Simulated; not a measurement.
# KBr (Fm-3m): a sound gap and some common mistakes

How do typical input mistakes show in the output? The test case is KBr (Fm-3m).

Method: DFT, PBE, plane waves, PAW.

In doubt: too few empty bands were carried (step 6), so the values of those runs are not to be relied on.

### 1. Starting point

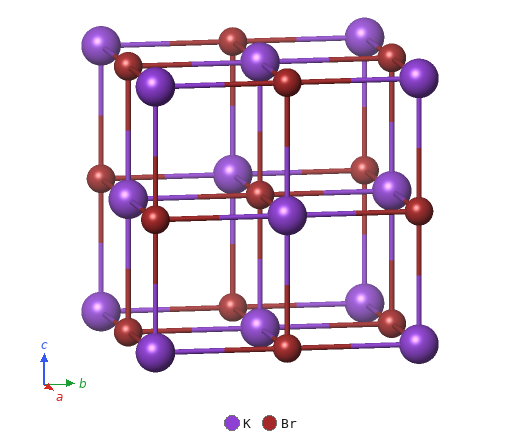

Start, viewed slightly off an axis; potassium purple, bromine red. This picture shows the conventional cell, with its axes. Some periodic images of atoms are drawn too.

As a file:

```cif
data_structure
_symmetry_space_group_name_H-M 'P 1'
_symmetry_Int_Tables_number 1
_cell_length_a 4.6669
_cell_length_b 4.6669
_cell_length_c 4.6669
_cell_angle_alpha 60.000
_cell_angle_beta 60.000
_cell_angle_gamma 60.000
_cell_volume 71.87
loop_
_atom_site_label
_atom_site_type_symbol
_atom_site_fract_x
_atom_site_fract_y
_atom_site_fract_z
_atom_site_occupancy
K1 K 0.00000 0.00000 0.00000 1
Br2 Br 0.50000 0.50000 0.50000 1
```

The cell and positions come from the Crystallography Open Database and are kept as given unless a step says otherwise. The default PAW set here is soft_2. Its files were made with PBE.

### 2. The sound run: PBE bands

The cheap functional maps the bands first; the places of the edges decide which points the dearer methods must see.

Contents of input.yaml:

```yaml
crystal:
  lattice:
    - [0.0, 3.3, 3.3]
    - [3.3, 0.0, 3.3]
    - [3.3, 3.3, 0.0]
  atoms:
    - { symbol: K, position: [0.0, 0.0, 0.0] }
    - { symbol: Br, position: [0.5, 0.5, 0.5] }
kpoints:
  mp_grid: { grid: [6, 6, 6] }
  band_path:
    path:
      - [[0.0, 0.0, 0.0], [0.5, 0.0, 0.5], [0.625, 0.25, 0.625]]
      - [[0.375, 0.375, 0.75], [0.0, 0.0, 0.0], [0.5, 0.5, 0.5], [0.5, 0.25, 0.75], [0.5, 0.0, 0.5]]
    npoints: 10
hamiltonian:
  xc: pbe
scf:
  occupations: { method: fermi_dirac, width: 0.02 }
  n_extra_bands: 4
output:
  eigenvalues: true
  write_density: true
  write_potential: true
  elf: true
  volumetric_format: npy
```

Command:

```bash
$ dft run input.yaml --threads 3 --pin off --max-ram 92160MiB --backend cuda --events-out ev --progress --plain --runs-dir out --devices 1 --max-vram 13GiB
```

Numbers of over 12 decimals in the logs are rounded to 6 here.

The log of the run:

```text
scf.n_extra_bands = 4 over 8 filled bands (N_el = 16.0): the run solves 12 bands
GPUs: using 1 of 1 available (devices: 1).
Engine: dft, x86_64-unknown-linux-gnu
Pseudopotentials: kind: paw
Pseudopotential: K, paw, valence charge 9, recommended cutoff 420 eV (normal), K.paw
Pseudopotential: Br, paw, valence charge 7, recommended cutoff 420 eV (normal), Br.paw
Functional definition: PBE
  parameter kappa = 0.804
  parameter beta = 0.066725
  exchange = pbe_x(kappa = kappa, mu = beta*pi^2/3)
  correlation = pbe_c(beta = beta)
device memory: the entry about to start is reckoned to put 0.7 GiB on a device that reports 45.4 GiB free (of which the cap on the GPU budget leaves the run 13.0 GiB)
GPU FFT provider: cuFFT
GPU libraries: cuBLAS 13.8.2, cuFFT 12.4.0, cuSOLVER 12.3.4
Crystal: 2 atoms, lattice volume = 71.874 Å³
Basis set: ecut = 420 eV, 1411 PW (Γ)
Bands: 12, of which v1, the nominal top of the filled ones, is band 8 counted from 1 (7 counted from 0)
Symmetry: 48 space group operations
Space group: Fm-3m (ITA 225), of the structure as read, at distance tolerance 4.2e-5 Å
k-points: 16 of 216
Non-local potential: K, projectors of the file, l = 0: 3, l = 1: 2, l = 2: 2
Non-local potential: Br, projectors of the file, l = 0: 2, l = 1: 2, l = 2: 2
PAW form: soft (Blöchl's): semilocal exchange-correlation on the pseudo side does not see the compensation charge
PAW one-centre angular grid: K, 110 points (default); XC on 64 Gauss nodes
PAW one-centre angular grid: Br, 110 points (default); XC on 64 Gauss nodes
Initial density: superposition of atomic densities (neutral atoms: chi_scale 0, normalization atom), corrected by the library's trained network
Initial wavefunctions: pseudopotential atomic-orbital guess
GPU buffer pool allocated for 32768 grid points (all kernels)
GPU transforms: local potential and band sums: pruned to the plane-wave sphere, on 30×32×32
Functional: x = pbe(κ = 0.804, μ = 0.219515), c = pbe(β = 0.066725)
SCF iter   1: F=—  HF=-4324.496841 eV  |F-HF|=—  |Δ(HF+E_count)|=         —  Δρ=1.69e-4  dr2=1.12e-5  ethr=1.77e-3  ⟨swp⟩=6.4  Hψ=1298  notcnv=0
preconditioner: auto → none  [insulator: Δε(μ)=4.426 eV  Ē_g=14.771 eV  σ=0.020 eV  W_gap=1.00  n_scr=14 (ndim 8)  ℏωp=16.4 eV  f_vac=0.056  D(μ)=0.00/eV (n_scr^D=0)  ε∞_Penn≈2.2]
SCF iter   2: F=—  HF=-4324.496620 eV  |F-HF|=—  |Δ(HF+E_count)|=   2.20e-4  Δρ=2.55e-4  dr2=8.36e-5  ethr=7.03e-8  ⟨swp⟩=3.4  Hψ=642  notcnv=0
SCF iter   3: F=—  HF=-4324.496605 eV  |F-HF|=—  |Δ(HF+E_count)|=   1.59e-5  Δρ=1.44e-4  dr2=2.51e-5  ethr=7.03e-8  ⟨swp⟩=2.0  Hψ=304  notcnv=0
SCF iter   4: F=—  HF=-4324.496606 eV  |F-HF|=—  |Δ(HF+E_count)|=   1.89e-6  Δρ=3.69e-5  dr2=1.62e-6  ethr=7.03e-8  ⟨swp⟩=2.0  Hψ=304  notcnv=0
SCF iter   5: F=—  HF=-4324.496606 eV  |F-HF|=—  |Δ(HF+E_count)|=   3.20e-7  Δρ=1.60e-5  dr2=3.14e-7  ethr=1.01e-8  ⟨swp⟩=2.0  Hψ=238  notcnv=0
SCF iter   6: F=-4324.496606 eV  HF=-4324.496606 eV  |F-HF|=6.13e-8  |Δ(HF+E_count)|=   9.24e-8  Δρ=7.62e-6  dr2=7.37e-8  ethr=6.25e-10  ⟨swp⟩=1.0  Hψ=526  notcnv=0
SCF 1 converged in 6 iterations: F = -4324.496606 eV  dr2 = 7.37e-8
[...]
device memory: the entry about to start is reckoned to put 1.0 GiB on a device that reports 44.5 GiB free (of which the cap on the GPU budget leaves the run 13.0 GiB)
NSCF: frozen V_eff on 62 k-points, pencils in batches of 32, up to order 56
SCF converged after 6 iterations
Free energy (F): -4324.496606 eV
Harris-Foulkes:  -4324.496606 eV  (|F-HF|=6.13e-8)
Internal energy: -4324.496606 eV  (E = F + TS)
E sigma→0 (E₀):  -4324.496606 eV
Fermi energy:    3.298836 eV
--- Per-component energies (eV) ---
  E_band       = -133.512535
  E_kinetic    = 388.473532
  E_local      = -838.837861  (includes V_loc(G=0)·N_el)
  E_nonlocal   = 82.864901
  E_hartree    = 272.000585
  E_xc         = -400.626087
  E_vxc        = -269.646362  (∫ρ·V_xc dr)
  E_paw        = -3028.385826  (= ΣΔE_a)
  E_vpaw       = -40.364717  (= ΣTr[D̂ρ^β])
  E_aug_tail   = -0.000004  (compensation charges beyond the density's cutoff)
  E_ewald      = -799.985846
  E_smearing   = -0.000000  (= −TS)
  E_closure    = 0.000000  (closes the sum)
  Σ components = -4324.496606   (vs F -4324.496606, Δ=0.00e0)
--- Band table (eV; the first three rows and the last of 16) ---
  k-point 0: bands = [... 4 lower, -10.1841, 1.0689, 1.0689, 1.0689, 5.5046, 8.6735, 8.6735, 8.6735]
  k-point 1: bands = [... 4 lower, -10.1156, 0.7036, 0.9803, 0.9803, 6.1605, 8.5336, 8.9963, 8.9963]
  k-point 2: bands = [... 4 lower, -9.9925, 0.1311, 0.8139, 0.8139, 7.2681, 8.7874, 9.8578, 9.8578]
  k-point 15: bands = [... 4 lower, -10.1192, 0.3623, 0.5928, 0.6211, 7.6652, 8.9937, 9.3619, 10.2985]
```

Run time: 9.3 s. Hardware: 1 × NVIDIA H100 80GB HBM3 (shared by 6 runs) with 3 threads of AMD EPYC 7R13 (Zen 3), shared host; peak memory 0.9 GiB; 3.5 s of CPU time.

In the SCF lines HF is the Harris–Foulkes energy and dr2 the Hartree energy of the density residual, in eV; the loop may stop once dr2 is under the threshold and the program's other checks hold. Hψ counts applications of the Hamiltonian.

This step gave:

```
filled bands         : 8
gap                  : 4.436 eV
valence top at       : Γ
conduction bottom at : Γ
least direct gap     : 4.436 eV
```

The gap is direct, at Γ.

### 3. Faulty input 1

input.yaml, the sections that differ from step 2:

```yaml
kpoints:
  mp_grid: { grid: [6, 6, 6] }
  band_path:
    path:
      - [0.0, 0.0, 0.0]
      - [0.5, 0.0, 0.5]
      - [0.625, 0.25, 0.625]
      - [0.375, 0.375, 0.75]
      - [0.5, 0.5, 0.5]
      - [0.5, 0.25, 0.75]
    npoints: 1
scf:
  occupations: { method: fermi_dirac, width: 0.05 }
  n_extra_bands: 4
  max_iter: 60
output:
  eigenvalues: true
total_charge: -1
# crystal, hamiltonian: as in step 2
```

The log of the run:

```text
[...]
GPUs: using 1 of 1 available (devices: 1).
[...]
GPU FFT provider: cuFFT
GPU libraries: cuBLAS 13.8.2, cuFFT 12.4.0, cuSOLVER 12.3.4
Crystal: 2 atoms, lattice volume = 71.874 Å³
Basis set: ecut = 420 eV, 1411 PW (Γ)
Bands: 13, of which v1, the nominal top of the filled ones, is band 9 counted from 1 (8 counted from 0)
Symmetry: 48 space group operations
[...]
k-points: 16 of 216
[...]
GPU buffer pool allocated for 32768 grid points (all kernels)
[...]
SCF iter   1: F=—  HF=-4319.242559 eV  |F-HF|=—  |Δ(HF+E_count)|=         —  Δρ=5.89e-2  dr2=3.58e0  ethr=1.77e-3  ⟨swp⟩=5.9  Hψ=1314  notcnv=0
[...]
SCF iter   8: F=-4317.900731 eV  HF=-4317.900731 eV  |F-HF|=4.23e-9  |Δ(HF+E_count)|=   2.48e-7  Δρ=3.26e-6  dr2=7.23e-9  ethr=5.88e-10  ⟨swp⟩=3.5  Hψ=994  notcnv=0
SCF 1 converged in 8 iterations: F = -4317.900731 eV  dr2 = 7.23e-9
[...]
NSCF: frozen V_eff on 6 k-points
SCF converged after 8 iterations
Free energy (F): -4317.900731 eV
[...]
Internal energy: -4317.886628 eV  (E = F + TS)
E sigma→0 (E₀):  -4317.893680 eV
Entropy (-TS):   -0.014103 eV (-7.052 meV/atom)
Fermi energy:    6.730747 eV
[...]
--- Band table (eV; the first three rows and the last of 16) ---
  k-point 0: bands = [... 5 lower, 0.6533, 0.6533, 0.6533, 4.5016, 7.9778, 7.9778, 7.9778, 9.0219]
  k-point 1: bands = [... 5 lower, 0.2394, 0.5602, 0.5602, 5.1893, 7.7185, 8.3104, 8.3104, 9.3722]
  k-point 2: bands = [... 5 lower, -0.3815, 0.3861, 0.3861, 6.2700, 7.8906, 9.1973, 9.1973, 10.2301]
  k-point 15: bands = [... 5 lower, -0.1321, 0.1448, 0.1583, 6.7421, 8.2976, 8.4064, 9.7629, 10.6328]
```

It took 6.9 s on 1 × NVIDIA H100 80GB HBM3 (shared by 6 runs) with 3 threads; peak memory 0.89 GiB; 4.2 s of CPU time.

It printed:

- Fermi energy: 6.731 eV

**Question.** What is wrong here?

The run ended normally, though the input holds a fault or crude settings.

The fault: a charged cell. The added or removed charge fills or empties states, and the cell is no longer the neutral crystal; it is another system.

### 4. Faulty input 2

Edit input.yaml of step 3 so:

```diff
@@ -22,7 +22,6 @@
 scf:
-  occupations: { method: fermi_dirac, width: 0.05 }
+  occupations: { method: fixed }
   n_extra_bands: 4
-  max_iter: 60
+  max_iter: 3
 output:
   eigenvalues: true
-total_charge: -1
```

The log of the run:

```text
scf.n_extra_bands = 4 over 8 filled bands (N_el = 16.0): the run solves 12 bands
GPUs: using 1 of 1 available (devices: 1).
Engine: dft, x86_64-unknown-linux-gnu
Pseudopotentials: kind: paw
Pseudopotential: K, paw, valence charge 9, recommended cutoff 420 eV (normal), K.paw
Pseudopotential: Br, paw, valence charge 7, recommended cutoff 420 eV (normal), Br.paw
Functional definition: PBE
  parameter kappa = 0.804
  parameter beta = 0.066725
  exchange = pbe_x(kappa = kappa, mu = beta*pi^2/3)
  correlation = pbe_c(beta = beta)
device memory: the entry about to start is reckoned to put 0.7 GiB on a device that reports 33.3 GiB free (of which the cap on the GPU budget leaves the run 13.0 GiB)
GPU FFT provider: cuFFT
GPU libraries: cuBLAS 13.8.2, cuFFT 12.4.0, cuSOLVER 12.3.4
Crystal: 2 atoms, lattice volume = 71.874 Å³
Basis set: ecut = 420 eV, 1411 PW (Γ)
Bands: 12, of which v1, the nominal top of the filled ones, is band 8 counted from 1 (7 counted from 0)
Symmetry: 48 space group operations
Space group: Fm-3m (ITA 225), of the structure as read, at distance tolerance 4.2e-5 Å
k-points: 16 of 216
Non-local potential: K, projectors of the file, l = 0: 3, l = 1: 2, l = 2: 2
Non-local potential: Br, projectors of the file, l = 0: 2, l = 1: 2, l = 2: 2
PAW form: soft (Blöchl's): semilocal exchange-correlation on the pseudo side does not see the compensation charge
PAW one-centre angular grid: K, 110 points (default); XC on 64 Gauss nodes
PAW one-centre angular grid: Br, 110 points (default); XC on 64 Gauss nodes
Initial density: superposition of atomic densities (neutral atoms: chi_scale 0, normalization atom), corrected by the library's trained network
Initial wavefunctions: pseudopotential atomic-orbital guess
GPU buffer pool allocated for 32768 grid points (all kernels)
GPU transforms: local potential and band sums: pruned to the plane-wave sphere, on 30×32×32
Functional: x = pbe(κ = 0.804, μ = 0.219515), c = pbe(β = 0.066725)
SCF iter   1: F=—  HF=-4324.496555 eV  |F-HF|=—  |Δ(HF+E_count)|=         —  Δρ=2.36e-4  dr2=6.29e-5  ethr=1.77e-3  ⟨swp⟩=6.9  Hψ=2650  notcnv=0
preconditioner: auto → none  [insulator: Δε(μ)=4.426 eV  Ē_g=14.771 eV  n_scr=14 (ndim 8)  ℏωp=16.4 eV  f_vac=0.056  ε∞_Penn≈2.2]
SCF iter   2: F=—  HF=-4324.496591 eV  |F-HF|=—  |Δ(HF+E_count)|=   3.56e-5  Δρ=8.27e-5  dr2=2.54e-6  ethr=3.93e-7  ⟨swp⟩=3.2  Hψ=1034  notcnv=0
SCF iter   3: F=—  HF=-4324.496602 eV  |F-HF|=—  |Δ(HF+E_count)|=   1.10e-5  Δρ=3.91e-5  dr2=5.77e-7  ethr=1.59e-8  ⟨swp⟩=2.1  Hψ=752  notcnv=0
Error: did not converge after 3 iterations: dr2 = 5.77e-7 (threshold 1.00e-7), under the density mixer `msr1`, which `scf.mixing.algorithm: auto` chose by the deck's other keys (type `scf.mixing.algorithm: msr1` to keep it); at k-index 0, counted from 0 in this SCF's own list of k-points, the highest band that the last eigensolve's fill by count filled, 1.069293 eV, and the lowest that it left empty, 5.503691 eV, lay [...]
```

Wall time 5.1 s (1 × NVIDIA H100 80GB HBM3 (shared by 6 runs) with 3 threads); peak memory 0.85 GiB.

What is wrong here?

The run stopped without converging, so none of its numbers is a property of the system.

The program's message: “Error: did not converge after 3 iterations: dr2 = 5.77e-7 (threshold 1.00e-7), under the density mixer `msr1`, which `scf.mixing.algorithm: auto` chose by the deck's other keys (type `scf.mixing.algor …”

The fault: too few SCF iterations. The loop ends before the density is self-consistent.

### 5. Faulty input 3

Edit input.yaml of step 4 so:

```diff
@@ -22,6 +22,12 @@
 scf:
-  occupations: { method: fixed }
+  occupations: { method: fermi_dirac, width: 0.02 }
   n_extra_bands: 4
-  max_iter: 3
+  max_iter: 60
 output:
   eigenvalues: true
+  write_density: true
+  write_potential: true
+  elf: true
+  volumetric_format: npy
+basis:
+  ecutwfc: 60
```

The log of the run:

```text
Warning: basis.ecutwfc = 60 eV is below the records' recommended 420 eV, and the density's cutoff is lower with it unless basis.ecutrho_ratio is high enough to keep the records' density cutoff: compare with a run at a higher cutoff
Warning: basis.ecutrho_ratio 4 (ecutrho = 240 eV, dense FFT grid 12×12×12): the grid does not resolve the core-correction charge of Br (measure 13.78 e/Å^2.5), K (1.33); warned from 0.08. The energy and each atom's force then go with where the atoms sit on the grid: [figures from the program's tests cut] If this deck is also warned that a cutoff or its ratio is below what is recommended, mend that before anything bel [...]
[...]
GPUs: using 1 of 1 available (devices: 1).
[...]
GPU FFT provider: cuFFT
GPU libraries: cuBLAS 13.8.2, cuFFT 12.4.0, cuSOLVER 12.3.4
Crystal: 2 atoms, lattice volume = 71.874 Å³
Basis set: ecut = 60 eV, 65 PW (Γ)
Bands: 12, of which v1, the nominal top of the filled ones, is band 8 counted from 1 (7 counted from 0)
Symmetry: 48 space group operations
[...]
k-points: 16 of 216
[...]
GPU buffer pool allocated for 1728 grid points (all kernels)
GPU transforms: local potential and band sums: the whole-box path, slower on large boxes, on 12×12×12 (no pruned transform is built for box sides of 12 points)
[...]
SCF iter   1: F=—  HF=-4247.105613 eV  |F-HF|=—  |Δ(HF+E_count)|=         —  Δρ=2.71e-1  dr2=4.51e1  ethr=1.77e-3  ⟨swp⟩=4.3  Hψ=946  notcnv=0
[...]
SCF iter   7: F=-4221.088647 eV  HF=-4221.088647 eV  |F-HF|=1.08e-8  |Δ(HF+E_count)|=   1.08e-7  Δρ=3.43e-6  dr2=1.40e-8  ethr=6.25e-10  ⟨swp⟩=3.1  Hψ=727  notcnv=0
SCF 1 converged in 7 iterations: F = -4221.088647 eV  dr2 = 1.40e-8
[...]
WARN: The input density's exchange-correlation potential varies sharply where the density is thin. Do not read a vacuum level from v_tot or v_xc, or from such a field of the output density. On a cell that repeats whose density bears no net charge and no dipole along the vacuum's axis use v_es (v_loc + v_h of the components); under efield.dipole_correction with no amplitude use v_es + v_field, which holds any external [...]
SCF converged after 7 iterations
Free energy (F): -4221.088647 eV
[...]
Internal energy: -4221.088647 eV  (E = F + TS)
E sigma→0 (E₀):  -4221.088647 eV
Fermi energy:    4.087989 eV
[...]
--- Band table (eV; the first three rows and the last of 16) ---
  k-point 0: bands = [... 4 lower, -7.6679, 2.4414, 2.4414, 2.4414, 5.6604, 10.0025, 10.0025, 10.0025]
  k-point 1: bands = [... 4 lower, -7.5620, 1.9300, 2.4585, 2.4585, 6.6134, 9.6303, 10.3547, 10.3547]
  k-point 2: bands = [... 4 lower, -7.4345, 0.6473, 1.8865, 1.8865, 8.0708, 9.6655, 11.3001, 11.3001]
  k-point 15: bands = [... 4 lower, -7.4553, 1.5711, 1.6452, 2.0793, 8.4801, 8.5456, 10.4045, 12.5031]
```

It took 7.2 s on 1 × NVIDIA H100 80GB HBM3 (shared by 6 runs) with 3 threads; peak memory 0.86 GiB.

It printed:

```
Fermi energy     : 4.088 eV
gap              : 3.202 eV
least direct gap : 3.219 eV
```

What is wrong here?

The run ended normally, though the input holds a fault or crude settings.

The fault: cutoff far too low. The basis can't hold the pseudo-orbitals, so levels and energy are far off. The gap by band count reads 3.20 eV against 4.44 eV.

### 6. Faulty input 4

Edit input.yaml of step 5 so:

```diff
@@ -22,5 +22,4 @@
 scf:
-  occupations: { method: fermi_dirac, width: 0.02 }
-  n_extra_bands: 4
-  max_iter: 60
+  occupations: { method: fermi_dirac, width: 2.5 }
+  n_extra_bands: 12
 output:
@@ -31,3 +30 @@
   volumetric_format: npy
-basis:
-  ecutwfc: 60
```

The log of the run:

```text
[...]
GPUs: using 1 of 1 available (devices: 1).
[...]
GPU FFT provider: cuFFT
GPU libraries: cuBLAS 13.8.2, cuFFT 12.4.0, cuSOLVER 12.3.4
Crystal: 2 atoms, lattice volume = 71.874 Å³
Basis set: ecut = 420 eV, 1411 PW (Γ)
Bands: 20, of which v1, the nominal top of the filled ones, is band 8 counted from 1 (7 counted from 0)
Symmetry: 48 space group operations
[...]
k-points: 16 of 216
[...]
GPU buffer pool allocated for 32768 grid points (all kernels)
[...]
SCF iter   1: F=—  HF=-4331.869604 eV  |F-HF|=—  |Δ(HF+E_count)|=         —  Δρ=3.54e-2  dr2=2.58e0  ethr=1.77e-3  ⟨swp⟩=6.2  Hψ=1800  notcnv=0
[...]
SCF iter   8: F=-4331.147903 eV  HF=-4331.147903 eV  |F-HF|=5.76e-9  |Δ(HF+E_count)|=   4.43e-7  Δρ=3.12e-6  dr2=8.79e-9  ethr=6.25e-10  ⟨swp⟩=3.6  Hψ=1168  notcnv=0
WARN: the bands leave out some 1.026e-2 electrons a cell, over the threshold 1e-3 (by scf.eigensolver.empty_state_threshold): the first level above them, at 16.2684 eV, would hold 9.806e-3 of 2 at k-index 2, k = (0.0000, 0.0000, 0.3333) — raise scf.n_extra_bands (try 49 bands in all)
SCF 1 converged in 8 iterations: F = -4331.147903 eV  dr2 = 8.79e-9
[...]
SCF converged after 8 iterations
Free energy (F): -4331.147903 eV
[...]
Internal energy: -4313.371531 eV  (E = F + TS)
E sigma→0 (E₀):  -4322.259717 eV
Entropy (-TS):   -17.776372 eV (-8888.186 meV/atom)
Fermi energy:    2.985817 eV
[...]
--- Band table (eV; the first three rows and the last of 16) ---
  k-point 0: bands = [... 4 lower, -9.2702, -0.4384, -0.4384, -0.4384, 4.9987, 8.5406, 8.5406, 8.5406, ... 8 higher]
  k-point 1: bands = [... 4 lower, -9.2590, -0.7118, -0.5074, -0.5074, 5.5913, 8.2659, 8.8723, 8.8723, ... 8 higher]
  k-point 2: bands = [... 4 lower, -9.2363, -1.1688, -0.6395, -0.6395, 6.7076, 8.2751, 9.7554, 9.7554, ... 8 higher]
  k-point 15: bands = [... 4 lower, -9.2690, -0.9562, -0.8089, -0.7633, 7.2676, 8.6965, 8.7819, 10.2670, ... 8 higher]
```

Wall time 7.9 s (1 × NVIDIA H100 80GB HBM3 (shared by 6 runs) with 3 threads); peak memory 0.9 GiB.

It printed:

| Item | Value |
| --- | --- |
| Fermi energy | 2.986 eV |
| gap | 5.437 eV |
| least direct gap | 5.437 eV |

What is wrong here?

The run ended normally, though the input holds a fault or crude settings.

The fault: smearing of electronvolts. Such a width moves electrons across the gap and changes the density. The gap by band count reads 5.44 eV against 4.44 eV.

### 7. What came out

- sound run: gap 4.44 eV
- a charged cell: converged
- too few SCF iterations: not converged
- cutoff far too low: converged, gap 3.20 eV
- smearing of electronvolts: converged, gap 5.44 eV

What this shows: 2 of the 4 faulty inputs ran to the end and printed a gap: a normal exit is no proof of a sound input, and warnings, forces and pressure in the log are worth a look.

[Paths, hosts, dates, memory and timing lines, banners, echoed tables and standing remarks are left out of the program output.]

[Logs are printed without paths, hosts, clocks, repeated set-up lines and the standing remarks that a program may print on its own settings, such as how far it seeks lower states.]

[Runs of the session that timed out or met a known fault of the program may be left out.]

[Cells called generated may have been cut or substituted from an entry of the Crystallography Open Database or the Materials Project.]

[Hosts, paths, dates, database ids (printed as entryN), source tags and the programs' standing remarks are cut or masked in the printed files.]
